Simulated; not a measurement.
**Geometry relaxation, with input and output: MoS2 (part 1 of 2)**

System: MoS2 (P6₃/mmc, 6 atoms in the cell).
Method: DFT PBE, scalar-relativistic, plane waves, PAW, spin-polarised.

The structure derives from an entry of the Crystallography Open Database. Figures and captions count atoms from 1; the log counts them from 0 in places.

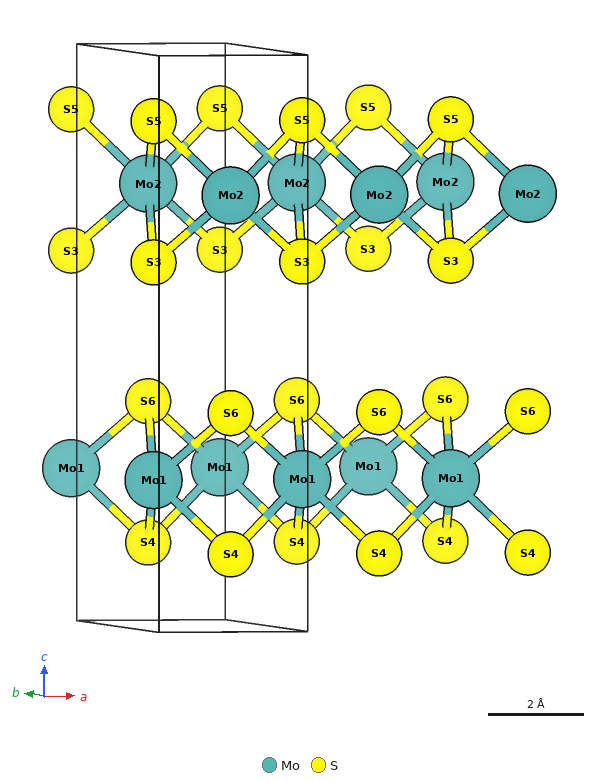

The structure as given in the input (ball-and-stick view of the cell of the calculation, repeated 3 × 2 × 1, seen at an oblique angle; atoms are numbered from 1 in the order of the input). An atom can appear more than once, as a periodic image. Near neighbours in the periodic cell (some may lie outside the picture): Mo has 6 S at 2.37 Å; S has 3 Mo at 2.37 Å.

Results in brief

| quantity | value |
| --- | --- |
| outcome | converged |
| space group (tolerance 0.01 Å) | P6₃/mmc (194) |
| electrons treated | 52 |
| free energy | −13525.5284 eV |
| Fermi energy | 11.495 eV |
| gap on the k-point mesh | 0.98 eV |
| net moment of the cell | 0.00 μB |
| integrated absolute moment | 0.00 μB |
| pressure | 3.01 GPa |
| final volume | 106.39 Å³ |
| largest force (length of the vector) at the end | 0.004 eV/Å |
| final cell | a = 3.159 Å, b = 3.159 Å, c = 12.314 Å, α = 90.00°, β = 90.00°, γ = 120.00° |
| hardware | 4 threads of Arm Neoverse V1, 24 GiB of memory available, shared host |
| wall time | 11 s (CPU time 40 s) |
| peak memory | 0.49 GiB |

Warnings of the run: some starting moments were not kept.

Input file
```yaml
crystal:
  lattice:
    - [3.1610015246, 1.0e-10, 0.0]
    - [-1.5805007623, 2.7375076217, 0.0]
    - [0.0, 0.0, 12.2949997006]
  atoms:
    - { symbol: Mo, position: [0.3333333333, 0.6666666667, 0.25], spin: 0.05 }
    - { symbol: Mo, position: [0.6666666667, 0.3333333333, 0.75], spin: 0.05 }
    - { symbol: S, position: [0.3333333333, 0.6666666667, 0.6275] }
    - { symbol: S, position: [0.6666666667, 0.3333333333, 0.1275] }
    - { symbol: S, position: [0.3333333333, 0.6666666667, 0.8725] }
    - { symbol: S, position: [0.6666666667, 0.3333333333, 0.3725] }
basis:
  ecutwfc: 420
  ecutrho_ratio: 4
kpoints:
  mp_grid: { grid: [8, 8, 2] }
hamiltonian:
  xc: pbe
scf:
  occupations: { method: gaussian, width: 0.05 }
  lower_state_search: "off"
output:
  forces: true
  stress: true
  eigenvalues: true
  populations: true
magnetization:
  spin_polarized: true
relax:
  f_tol: 0.015
  max_steps: 40
  cell: { stress_tol: 0.15, fix: [volume] }
checkpoint:
  read: start.run
  write: ck
  compress: false
  write_wavefunctions: false
  write_every: 100000
```

Launch command:
```bash
dft run input.yaml --threads 4 --pin off --max-ram 8192MiB --backend cpu --events-out ev --progress --plain --runs-dir out
```

What the program printed
```
Warning: checkpoint.read: spin seed differs: saved 2f3c6b069829…, current b88ea0f05a6e…; the loaded state replaces the seed-built initial guess (but the starting_ns of a DFT+U solve that opens without the state's occupation matrices), so the run may converge into the producing seed's basin, or, where the symmetry group that follows from this deck's starting moments and starting_ns does not hold the saved magnetisation, lose that magnetisation at its first build. Where atoms have moved since the state was saved, this difference can also decide whether moments are moved with them. A self-consistent run of this deck without the state starts from its starting moments and, under a DFT+U term, its starting_ns
Engine: dft, aarch64-unknown-linux-gnu
Pseudopotentials: kind: paw
Pseudopotential: Mo, paw, valence charge 14, recommended cutoff 420 eV (normal), Mo.paw
Pseudopotential: S, paw, valence charge 6, recommended cutoff 420 eV (normal), S.paw
Functional definition: PBE
  parameter kappa = 0.804
  parameter beta = 0.06672455060314922
  exchange = pbe_x(kappa = kappa, mu = beta*pi^2/3)
  correlation = pbe_c(beta = beta)
Crystal: 6 atoms, lattice volume = 106.392 Å³
Basis set: ecut = 420 eV, 2057 PW (Γ), exchange–correlation on 48×48×180 points (8 copies of the dense FFT grid, shifted against one another)
Bands: 33, of which v1, the nominal top of the filled ones, is band 26 counted from 1 (25 counted from 0)
Symmetry: 24 space group operations
Space group: P63/mmc (ITA 194), of the structure as read, at distance tolerance 4.7e-5 Å
Magnetic group: BNS 194.263 (UNI 1493), of the structure as read, at distance tolerance 4.7e-5 Å
k-points: 20 of 128
Non-local potential: Mo, projectors of the file, l = 0: 3, l = 1: 2, l = 2: 2, l = 3: 1
Non-local potential: S, projectors of the file, l = 0: 2, l = 1: 2, l = 2: 2
PAW form: soft (Blöchl's): semilocal exchange-correlation on the pseudo side does not see the compensation charge
PAW one-centre angular grid: Mo, 590 points (default); XC on 64 Gauss nodes
PAW one-centre angular grid: S, 110 points (default); XC on 64 Gauss nodes
Initial density: read from a saved state, or passed on in memory by an earlier SCF of this step, an earlier step, the calling program or the single point that the run made first
Stability of the state it starts from, as read at its close in the collinear treatment: not read negative (Ritz values of 1 − χ₀K, real part plus size of imaginary part, from 0.86 to 0.96, by its mixing steps under the symmetry group of the SCF that read it); its run was given moments
Starting moments: Σ|m| = 0.1 μB on 2 of 6 sites; this step starts from the density that it was given
Initial wavefunctions: pseudopotential atomic-orbital guess
Functional: x = pbe(κ = 0.804, μ = 0.2195149727645171), c = pbe(β = 0.06672455060314922)
iter 1 solved again at ethr=2.16e-7 eV; its pass at ethr=3.10e-3 eV (dr2=1.13e-4 eV) is discarded
SCF iter   1: F=—  HF=-13525.390739 eV  |F-HF|=—  |Δ(HF+E_count)|=         —  Δρ=5.20e-7 (↑4.37e-7 ↓5.20e-7)  dr2=1.38e-9  dr2_m=9.42e-12  M=0.000 μB ∫|m|=0.000 μB  β_m=0.30  ethr=2.16e-7  ⟨swp⟩=3.8  Hψ=10048  notcnv=0
eigensolver tolerance schedule: the retry pair's looser diagonalisation over-reported the residual by 81441.87 of it (diagonalisation noise at an unbounded share of the residual, at the tolerance the schedule requests for it); recorded, not acted on — ethr = c·dr2/N_el stays at c = 1.0e-1
preconditioner: auto → Resta (q_TF=auto, 2.421 Å⁻¹)  ε∞=7.9  [insulator: Δε(μ)=0.917 eV  Ē_g=8.196 eV  σ=0.050 eV  W_gap=1.00  n_scr=26 (ndim 8)  ℏωp=21.6 eV  f_vac=0.022  D(μ)=0.00/eV (n_scr^D=0)  ε∞_Penn≈7.9]
spin=Collinear: Resta preconditioning applied to the charge; magnetization (m = ρ↑ − ρ↓) channel mixes plain (no charge-response kernel on spin).
SCF iter   2: F=—  HF=-13525.390736 eV  |F-HF|=—  |Δ(HF+E_count)|=   2.73e-6  Δρ=2.10e-7 (↑1.77e-7 ↓2.10e-7)  dr2=2.17e-10  dr2_m=5.49e-12  M=0.000 μB ∫|m|=0.000 μB  β_m=0.30  ethr=2.66e-12  ⟨swp⟩=6.7  Hψ=5307  notcnv=0
SCF iter   3: F=-13525.390736 eV  HF=-13525.390736 eV  |F-HF|=1.24e-10  |Δ(HF+E_count)|=  6.37e-11  Δρ=1.51e-7 (↑1.48e-7 ↓1.51e-7)  dr2=9.52e-11  dr2_m=3.44e-12  M=0.000 μB ∫|m|=0.000 μB  ethr=1.00e-12  ⟨swp⟩=1.0  Hψ=2800  notcnv=0
WARN: the starting moments were not kept: the SCF closed with an absolute magnetisation of 2.9e-6 μB, where they sum to 0.1 μB in size (2 sites). That is at most 0.1 of that sum. Measured as dr2_m measures the in/out step, that magnetisation stands 5.3e-13 eV from none, at or under the dr2_threshold of 1.0e-7 eV: it is no larger than a step whose dr2_m would equal this threshold. The system may hold no moment; this SCF shows only that its start led to no more than that. This SCF took its magnetisation from a saved state (the deck's checkpoint.read, a session's seed or a resume), or from the single point or search that the run made first, and not from the starting moments. Where the run's atoms have moved since that state, how it is taken is a key of its own (checkpoint.density_extrapolation: follow_atoms, where typed, takes the whole of its magnetisation to them with its atoms, but for some exceptions; the density_extrapolation keyword of a session's seed is the same key). To be rid of a resumed run's state, run its deck in a fresh run directory. To be rid of the state of a single point that the run made first, give starting moments in the input or, where a deck that gives them still makes one, type scf.lower_state_search: off. To try another start, run it without that state.
SCF 1 converged in 3 iterations: F = -13525.390736 eV  dr2 = 9.52e-11
  greatest PAW one-centre occupation: 0.998 electrons in one spin orbital (limit 2), on the Mo atom at site 1 (counted from 0), in its partial waves of l = 0
relax step   1: F+E_penalty+E_count = -13525.39073630 eV  Δ(F+E_penalty+E_count) = +0.000e0 eV  max|allowed force component| = 1.216e0 eV/Å  Δτ_max = 0.0000 Å  P = +8.891 GPa  Ω = 106.392 Å³  fix = [volume]  reactions: volume +8.891 GPa  (3 SCF iters, dr2 threshold 1.00e-7 eV, accepted)
Basis set: ecut = 420 eV, 2033 PW (Γ), exchange–correlation on 48×48×180 points (8 copies of the dense FFT grid, shifted against one another)
Initial density: handed on by an earlier stage of this run
Initial wavefunctions: those handed on with the density
iter 1 solved again at ethr=6.01e-5 eV; its pass at ethr=3.10e-3 eV (dr2=3.13e-2 eV) is discarded
SCF iter   1: F=—  HF=-13525.490435 eV  |F-HF|=—  |Δ(HF+E_count)|=         —  Δρ=2.81e-3 (↑2.80e-3 ↓2.81e-3)  dr2=3.23e-2  dr2_m=4.32e-7  M=0.000 μB ∫|m|=0.000 μB  β_m=0.30  ethr=6.01e-5  ⟨swp⟩=1.9  Hψ=7288  notcnv=0
preconditioner: auto → Resta (q_TF=auto, 2.421 Å⁻¹)  ε∞=8.4  [insulator: Δε(μ)=1.064 eV  Ē_g=7.953 eV  σ=0.050 eV  W_gap=1.00  n_scr=26 (ndim 8)  ℏωp=21.6 eV  f_vac=0.013  D(μ)=0.00/eV (n_scr^D=0)  ε∞_Penn≈8.4]
spin=Collinear: Resta preconditioning applied to the charge; magnetization (m = ρ↑ − ρ↓) channel mixes plain (no charge-response kernel on spin).
SCF iter   2: F=—  HF=-13525.486074 eV  |F-HF|=—  |Δ(HF+E_count)|=   4.36e-3  Δρ=1.90e-3 (↑1.89e-3 ↓1.90e-3)  dr2=1.27e-2  dr2_m=2.45e-7  M=0.000 μB ∫|m|=0.000 μB  β_m=0.53  ethr=6.01e-5  ⟨swp⟩=1.1  Hψ=1326  notcnv=0
SCF iter   3: F=—  HF=-13525.482939 eV  |F-HF|=—  |Δ(HF+E_count)|=   3.14e-3  Δρ=7.29e-4 (↑7.28e-4 ↓7.29e-4)  dr2=2.51e-3  dr2_m=3.22e-8  M=0.000 μB ∫|m|=0.000 μB  β_m=0.59  ethr=2.45e-5  ⟨swp⟩=2.5  Hψ=2056  notcnv=0
SCF iter   4: F=—  HF=-13525.482411 eV  |F-HF|=—  |Δ(HF+E_count)|=   5.28e-4  Δρ=1.52e-4 (↑1.52e-4 ↓1.52e-4)  dr2=1.06e-4  dr2_m=2.96e-10  M=0.000 μB ∫|m|=0.000 μB  β_m=0.79  ethr=4.84e-6  ⟨swp⟩=2.5  Hψ=1929  notcnv=0
SCF iter   5: F=—  HF=-13525.482404 eV  |F-HF|=—  |Δ(HF+E_count)|=   6.74e-6  Δρ=3.02e-5 (↑3.02e-5 ↓3.01e-5)  dr2=6.66e-6  dr2_m=1.03e-11  M=0.000 μB ∫|m|=0.000 μB  β_m=0.90  ethr=2.04e-7  ⟨swp⟩=2.8  Hψ=2119  notcnv=0
SCF iter   6: F=-13525.482406 eV  HF=-13525.482406 eV  |F-HF|=1.49e-7  |Δ(HF+E_count)|=   2.12e-6  Δρ=6.33e-6 (↑6.33e-6 ↓6.33e-6)  dr2=3.28e-7  dr2_m=6.42e-13  M=0.000 μB ∫|m|=0.000 μB  ethr=1.15e-9  ⟨swp⟩=4.5  Hψ=5943  notcnv=0
the starting moments were not kept: the SCF closed with an absolute magnetisation of 9.8e-7 μB, where they sum to 0.1 μB in size (2 sites). That is at most 0.1 of that sum. Measured as dr2_m measures the in/out step, that magnetisation stands 5.0e-14 eV from none, at or under the dr2_threshold of 6.0e-7 eV: it is no larger than a step whose dr2_m would equal this threshold.
SCF 2 converged in 6 iterations: F = -13525.482406 eV  dr2 = 3.28e-7
relax step   2: F+E_penalty+E_count = -13525.48240638 eV  Δ(F+E_penalty+E_count) = -9.167e-2 eV  max|allowed force component| = 5.162e-1 eV/Å  Δτ_max = 0.0673 Å  P = +1.682 GPa  Ω = 106.392 Å³  energy of the carried Pulay correction = +4.263e-18 eV  fix = [volume]  reactions: volume +1.682 GPa  (6 SCF iters, dr2 threshold 6.00e-7 eV, accepted)
iter 1 solved again at ethr=1.91e-5 eV; its pass at ethr=3.10e-3 eV (dr2=9.94e-3 eV) is discarded
SCF iter   1: F=—  HF=-13525.528765 eV  |F-HF|=—  |Δ(HF+E_count)|=         —  Δρ=1.11e-3 (↑1.10e-3 ↓1.11e-3)  dr2=1.10e-2  dr2_m=5.88e-7  M=0.000 μB ∫|m|=0.001 μB  β_m=0.30  ethr=1.91e-5  ⟨swp⟩=2.0  Hψ=7590  notcnv=0
preconditioner: auto → Resta (q_TF=auto, 2.421 Å⁻¹)  ε∞=8.3  [insulator: Δε(μ)=0.961 eV  Ē_g=7.971 eV  σ=0.050 eV  W_gap=1.00  n_scr=26 (ndim 8)  ℏωp=21.6 eV  f_vac=0.013  D(μ)=0.00/eV (n_scr^D=0)  ε∞_Penn≈8.3]
spin=Collinear: Resta preconditioning applied to the charge; magnetization (m = ρ↑ − ρ↓) channel mixes plain (no charge-response kernel on spin).
SCF iter   2: F=—  HF=-13525.527708 eV  |F-HF|=—  |Δ(HF+E_count)|=   1.06e-3  Δρ=7.52e-4 (↑7.45e-4 ↓7.52e-4)  dr2=3.21e-3  dr2_m=3.34e-7  M=0.000 μB ∫|m|=0.000 μB  β_m=0.46  ethr=1.91e-5  ⟨swp⟩=1.5  Hψ=1340  notcnv=0
SCF iter   3: F=—  HF=-13525.527252 eV  |F-HF|=—  |Δ(HF+E_count)|=   4.56e-4  Δρ=3.32e-4 (↑3.31e-4 ↓3.32e-4)  dr2=6.83e-4  dr2_m=6.85e-8  M=0.000 μB ∫|m|=0.000 μB  β_m=0.56  ethr=6.18e-6  ⟨swp⟩=1.4  Hψ=1511  notcnv=0
SCF iter   4: F=—  HF=-13525.527146 eV  |F-HF|=—  |Δ(HF+E_count)|=   1.06e-4  Δρ=7.22e-5 (↑7.22e-5 ↓7.19e-5)  dr2=2.06e-5  dr2_m=3.28e-10  M=0.000 μB ∫|m|=0.000 μB  β_m=0.78  ethr=1.31e-6  ⟨swp⟩=2.0  Hψ=1848  notcnv=0
SCF iter   5: F=—  HF=-13525.527151 eV  |F-HF|=—  |Δ(HF+E_count)|=   4.85e-6  Δρ=1.27e-5 (↑1.27e-5 ↓1.26e-5)  dr2=8.91e-7  dr2_m=2.80e-11  M=0.000 μB ∫|m|=0.000 μB  β_m=0.89  ethr=3.96e-8  ⟨swp⟩=2.2  Hψ=2086  notcnv=0
SCF iter   6: F=-13525.527152 eV  HF=-13525.527152 eV  |F-HF|=5.02e-8  |Δ(HF+E_count)|=   5.58e-7  Δρ=3.41e-6 (↑3.41e-6 ↓3.40e-6)  dr2=5.42e-8  dr2_m=2.84e-12  M=0.000 μB ∫|m|=0.000 μB  ethr=1.15e-9  ⟨swp⟩=5.2  Hψ=5153  notcnv=0
the starting moments were not kept: the SCF closed with an absolute magnetisation of 1.7e-6 μB, where they sum to 0.1 μB in size (2 sites). That is at most 0.1 of that sum. Measured as dr2_m measures the in/out step, that magnetisation stands 2.0e-13 eV from none, at or under the dr2_threshold of 6.0e-7 eV: it is no larger than a step whose dr2_m would equal this threshold.
SCF 3 converged in 6 iterations: F = -13525.527152 eV  dr2 = 5.42e-8
relax step   3: F+E_penalty+E_count = -13525.52715172 eV  Δ(F+E_penalty+E_count) = -4.475e-2 eV  max|allowed force component| = 3.726e-2 eV/Å  Δτ_max = 0.0045 Å  P = +2.469 GPa  Ω = 106.392 Å³  energy of the carried Pulay correction = +8.527e-18 eV  fix = [volume]  reactions: volume +2.469 GPa  (6 SCF iters, dr2 threshold 6.00e-7 eV, accepted)
iter 1 solved again at ethr=3.69e-6 eV; its pass at ethr=3.10e-3 eV (dr2=1.92e-3 eV) is discarded
```
